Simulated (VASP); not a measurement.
Single-point calculation at one volume of an equation of state, with input and output: GdRh (part 1 of 2)

System: GdRh (Pm-3m, 2 atoms in the cell).
Method: Kohn-Sham DFT of a periodic cell, LDA, VASP PAW PBE potentials, recommended, spin-polarised (VASP 6.6.1).

The structure derives from an entry of the Crystallography Open Database. Its volume is 0.97 times that of the source entry. It belongs to a series of runs on one base structure; here: grid = ENCUT=600 k=4x4x4 ISMEAR=1 SIGMA=0.15 PREC=Accurate EDIFF=1e-06 LREAL=False ADDGRID=False LASPH=True; volume scaled by 0.97.

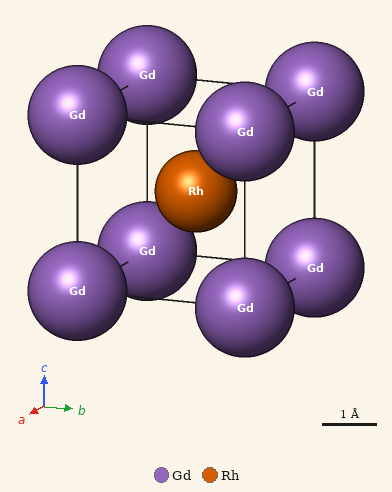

Fig. 1: The structure (spheres-only view of the cell of the calculation, seen slightly off an axis).

## INCAR
```
SYSTEM = GdRh
PREC = Accurate ; ENCUT = 600
EDIFF = 1E-6 ; ISMEAR = 1
SIGMA = 0.15 ; LREAL = .False.
LASPH = .True. ; NELM = 100
ALGO = Normal ; ISIF = 2
LWAVE = .False. ; LCHARG = .False.
ISPIN = 2 ; MAGMOM = 7 0.6
LORBIT = 11 ; LMAXMIX = 6
GGA = CA ; ADDGRID = .False.
```

## KPOINTS
```
regular mesh
0
Gamma
  4 4 4
  0 0 0
```

## POSCAR
```
GdRh
1.0
    3.4003006579      0.0000000000      0.0000000000
    0.0000000000      3.4003006579      0.0000000000
    0.0000000000      0.0000000000      3.4003006579
Gd Rh
1 1
Direct
    0.0000000000      0.0000000000      0.0000000000
    0.5000000000      0.5000000000      0.5000000000
```

Run on 1 thread of Intel Xeon @ 2.90GHz (Ice Lake), 64 GiB of memory available, shared host.

Launched with:
```bash
cat potpaw_PBE.64/Gd/POTCAR potpaw_PBE.64/Rh_pv/POTCAR > POTCAR
mpirun -np 1 vasp_std > vasp.out
```

## OSZICAR
```
N       E                     dE             d eps       ncg     rms          rms(c)
DAV:   1     0.221308991289E+03    0.22131E+03   -0.16734E+04  1480   0.811E+03
DAV:   2     0.783157670932E+00   -0.22053E+03   -0.19285E+03  1456   0.704E+02
DAV:   3    -0.181316824858E+02   -0.18915E+02   -0.18434E+02  1352   0.134E+02
DAV:   4    -0.203081319088E+02   -0.21764E+01   -0.21524E+01  1832   0.307E+01
DAV:   5    -0.204722837674E+02   -0.16415E+00   -0.16404E+00  1656   0.944E+00    0.514E+01
DAV:   6    -0.233080940644E+02   -0.28358E+01   -0.19054E+01  1184   0.176E+02    0.917E+01
DAV:   7    -0.218568244272E+02    0.14513E+01   -0.51426E+00  1320   0.723E+01    0.333E+01
DAV:   8    -0.236713278578E+02   -0.18145E+01   -0.12334E+01  1400   0.141E+02    0.489E+01
DAV:   9    -0.217019806304E+02    0.19693E+01   -0.59663E+00  1264   0.102E+02    0.133E+01
DAV:  10    -0.216388472259E+02    0.63133E-01   -0.49749E-01  1712   0.229E+01    0.189E+01
DAV:  11    -0.216414137261E+02   -0.25665E-02   -0.91719E-02  1704   0.551E+00    0.145E+01
DAV:  12    -0.216259776146E+02    0.15436E-01   -0.11047E-02  1696   0.456E+00    0.105E+01
DAV:  13    -0.215771746412E+02    0.48803E-01   -0.13780E-01  1120   0.259E+01    0.506E+00
DAV:  14    -0.215786550460E+02   -0.14804E-02   -0.26676E-02  1776   0.312E+00    0.498E+00
DAV:  15    -0.215802269919E+02   -0.15719E-02   -0.41934E-03  1536   0.907E-01    0.229E+00
DAV:  16    -0.215810728059E+02   -0.84581E-03   -0.99583E-04  1680   0.376E-01    0.134E+00
DAV:  17    -0.215837938563E+02   -0.27211E-02   -0.15112E-03  1424   0.787E-01    0.158E+00
DAV:  18    -0.215852435510E+02   -0.14497E-02   -0.10142E-03  1568   0.443E-01    0.133E+00
DAV:  19    -0.215848517011E+02    0.39185E-03   -0.34468E-03  1152   0.319E+00    0.340E-01
DAV:  20    -0.215849735229E+02   -0.12182E-03   -0.98848E-04  1760   0.411E-01    0.703E-01
DAV:  21    -0.215850208472E+02   -0.47324E-04   -0.52906E-05  1680   0.120E-01    0.525E-01
DAV:  22    -0.215850173005E+02    0.35467E-05   -0.25577E-05  1464   0.193E-01    0.418E-01
DAV:  23    -0.215850061421E+02    0.11158E-04   -0.24008E-05  1192   0.235E-01    0.171E-01
DAV:  24    -0.215850123734E+02   -0.62313E-05   -0.15706E-05  1408   0.778E-02    0.570E-02
DAV:  25    -0.215850104892E+02    0.18842E-05   -0.66975E-06  1176   0.131E-01    0.224E-02
DAV:  26    -0.215850114068E+02   -0.91755E-06   -0.97360E-07   624   0.196E-02
   1 F= -.21585011E+02 E0= -.21581821E+02  d E =-.957233E-02  mag=     7.0399
```

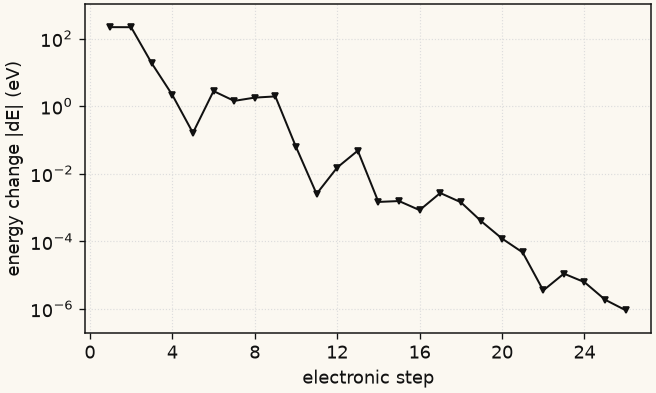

Fig. 2: Convergence of the self-consistent field: energy change |dE| against the electronic step. It takes 26 electronic steps. The density is held fixed in the first few steps, and dE rises again when its update begins.

## Parts of OUTCAR
```
SYSTEM = GdRh
   PREC = Accurate
   ENCUT = 600
   EDIFF = 1E-6
   ISMEAR = 1
   LREAL = .False.
   LASPH = .True.
   NELM = 100
   ISIF = 2
   ISPIN = 2
   LORBIT = 11
   GGA = CA

 Found     10 irreducible k-points:

 Following reciprocal coordinates:
            Coordinates               Weight
  0.000000  0.000000  0.000000      1.000000
  0.250000  0.000000  0.000000      6.000000
  0.500000  0.000000  0.000000      3.000000
  0.250000  0.250000  0.000000     12.000000
  0.500000  0.250000  0.000000     12.000000
  0.500000  0.500000  0.000000      3.000000
   k-points           NKPTS =     10   k-points in BZ     NKDIM =     10   number of bands    NBANDS=     24
   number of dos      NEDOS =    301   number of ions     NIONS =      2
   total plane-waves  NPLWV =  21952
   dimension x,y,z NGX =    28 NGY =   28 NGZ =   28
   dimension x,y,z NGXF=    56 NGYF=   56 NGZF=   56
   ions per type =               1   1
   NGX,Y,Z   is equivalent  to a cutoff of  13.69, 13.69, 13.69 a.u.
   NGXF,Y,Z  is equivalent  to a cutoff of  27.38, 27.38, 27.38 a.u.
 SYSTEM =  GdRh
   PREC   = accura    normal or accurate (medium, high low for compatibility)
   ISTART =      0    job   : 0-new  1-cont  2-samecut
   ICHARG =      2    charge: 1-file 2-atom 10-const
   ISPIN  =      2    spin polarized calculation?
   LNONCOLLINEAR =      F non collinear calculations
   LSORBIT =      F    spin-orbit coupling
   LASPH  =      T    aspherical Exc in radial PAW
   ENCUT  =  600.0 eV  44.10 Ry    6.64 a.u.   6.79  6.79  6.79*2*pi/ulx,y,z
   NELM   =    100;   NELMIN=  2; NELMDL= -5     # of ELM steps
   EDIFF  = 0.1E-05   stopping-criterion for ELM
   LREAL  =      F    real-space projection
   EDIFFG = 0.1E-04   stopping-criterion for IOM
   NSW    =      0    number of steps for IOM
   IBRION =     -1    ionic relax: 0-MD 1-quasi-New 2-CG
   NFREE  =      0    steps in history (QN), initial steepest desc. (CG)
   ISIF   =      2    stress and relaxation
   ISYM   =      2    0-nonsym 1-usesym 2-fastsym
   POTIM  = 0.5000    time-step for ionic-motion
   TEBEG  =    0.0;   TEEND  =   0.0 temperature during run
   PSTRESS=    0.0 pullay stress
   NELECT =      33.0000    total number of electrons
   NUPDOWN=      -1.0000    fix difference up-down
   EMIN   =  10.00;   EMAX   =-10.00  energy-range for DOS
   EFERMI =   0.00;   METHOD = LEGACY
   ISMEAR =     1;   SIGMA  =   0.15  broadening in eV -4-tet -1-fermi 0-gaus
   EFERMI_NEDOS =   21; number of points for ismear=-14 and -15
   IALGO  =     38    algorithm
   IMIX   =      4    mixing-type and parameters
     AMIX     =   0.40;   BMIX     =  1.00
     AMIX_MAG =   1.60;   BMIX_MAG =  1.00
  volume/ion in A,a.u.               =      19.66       132.65
  Fermi-wavevector in a.u.,A,eV,Ry     =   1.544290  2.918285 32.447599  2.384831
  Thomas-Fermi vector in A             =   2.649832
   LORBIT       =     11    0 simple, 1 ext, 2 COOP (PROOUT), +10 PAW based schemes
   GGA     = CA    functional components
   LHFCALC =     F    Hartree Fock is set to
   AEXX    =    0.0000 exact exchange contribution
   IVDW    =     0    specifies the selected vdW correction
   LEPSILON=     F    determine dielectric tensor
   LRPA    =     F    only Hartree local field effects (RPA)
 spin polarized calculation
 Methfessel and Paxton  Order N= 1 SIGMA  =   0.15
  energy-cutoff  :      600.00
  volume of cell :       39.31
 maximum number of plane-waves:      1357
 NGX is ok and might be reduce to    28
   NGX = 13   NGY = 13   NGZ = 13

 number of electron      33.0000013 magnetization       7.0395727

 Free energy of the ion-electron system (eV)
  ---------------------------------------------------
  ext. energy  EPLUGINS =         0.00000000
  ---------------------------------------------------
  free energy    TOTEN  =       -21.58501141 eV

  energy without entropy =      -21.57543907  energy(sigma->0) =      -21.58182063

 E-fermi :   6.4202     XC(G=0): -12.5053     alpha+bet :-14.5925

 val. band max:        6.3769685691   @ k =   0.5000   0.0000   0.0000
 cond. band min:       6.4373681200   @ k =   0.5000   0.2500   0.2500
 fundamental gap:      0.0603995509
 Fermi energy:         6.4202166538

 spin component 1

 k-point     1 :       0.0000    0.0000    0.0000
  band No.  band energies     occupation
      1     -39.2747      1.00000
      2     -39.2747      1.00000
      3     -39.2747      1.00000
      4     -37.7251      1.00000
      5     -15.0646      1.00000
      6     -15.0646      1.00000
      7     -15.0646      1.00000
      8       0.3878      1.00000
      9       2.2731      1.00000
     10       2.2731      1.00000
     11       2.5837      1.00000
     12       2.5837      1.00000
     13       2.5837      1.00000
     14       2.6298      1.00000
     15       2.6298      1.00000
     16       2.6298      1.00000
     17       2.6718      1.00000
     18       4.6601      1.00000
     19       4.6601      1.00000
     20       4.6601      1.00000
     21       8.4855     -0.00000
     22       8.4855     -0.00000
     23      12.7264      0.00000
     24      12.7264      0.00000

 k-point     2 :       0.2500    0.0000    0.0000
  band No.  band energies     occupation
      1     -39.3037      1.00000
      2     -39.2731      1.00000
      3     -39.2731      1.00000
      4     -37.6852      1.00000
      5     -15.4540      1.00000
      6     -15.0442      1.00000
      7     -15.0442      1.00000
      8       1.5986      1.00000
      9       2.2014      1.00000
     10       2.5383      1.00000
     11       2.5514      1.00000
     12       2.5514      1.00000
     13       2.5846      1.00000
     14       2.6495      1.00000
     15       2.6495      1.00000
     16       3.1043      1.00000
     17       3.1366      1.00000
     18       4.7046      1.00000
     19       4.7046      1.00000
     20       4.9513      1.00000
     21       7.5533     -0.00000
     22       8.5974     -0.00000
     23      10.0136      0.00000
     24      10.0136      0.00000

 k-point     3 :       0.5000    0.0000    0.0000
  band No.  band energies     occupation
      1     -39.3318      1.00000
      2     -39.2714      1.00000
      3     -39.2714      1.00000
      4     -37.6460      1.00000
      5     -15.8145      1.00000
      6     -15.0238      1.00000
      7     -15.0238      1.00000
      8       2.1775      1.00000
      9       2.4863      1.00000
     10       2.5016      1.00000
     11       2.5016      1.00000
     12       2.5115      1.00000
     13       2.6946      1.00000
     14       2.6946      1.00000
     15       3.6004      1.00000
     16       3.7561      1.00000
     17       3.9188      1.00000
     18       4.8055      1.00000
     19       4.8055      1.00000
     20       5.2536      1.00000
     21       6.3770      0.73312
     22       7.0552     -0.00000
     23       8.5619     -0.00000
     24       8.5619     -0.00000

 k-point     4 :       0.2500    0.2500    0.0000
  band No.  band energies     occupation
      1     -39.3020      1.00000
      2     -39.2896      1.00000
      3     -39.2716      1.00000
      4     -37.6617      1.00000
      5     -15.4322      1.00000
      6     -15.3762      1.00000
      7     -15.0138      1.00000
      8       2.1654      1.00000
      9       2.4220      1.00000
     10       2.5300      1.00000
     11       2.5342      1.00000
     12       2.5398      1.00000
     13       2.5727      1.00000
     14       2.6049      1.00000
     15       2.6600      1.00000
     16       3.2441      1.00000
     17       3.8640      1.00000
     18       4.1694      1.00000
     19       4.8229      1.00000
     20       4.9498      1.00000
     21       7.9429     -0.00000
     22       8.4524     -0.00000
     23       8.7619     -0.00000
     24       9.9297      0.00000
```

Run time: the LDA equation of state behind this (2 atoms in its input) took 42 s (wall time) on one MPI rank of Intel Xeon Platinum 8375C (Ice Lake). The machine was shared, so the time is rough.
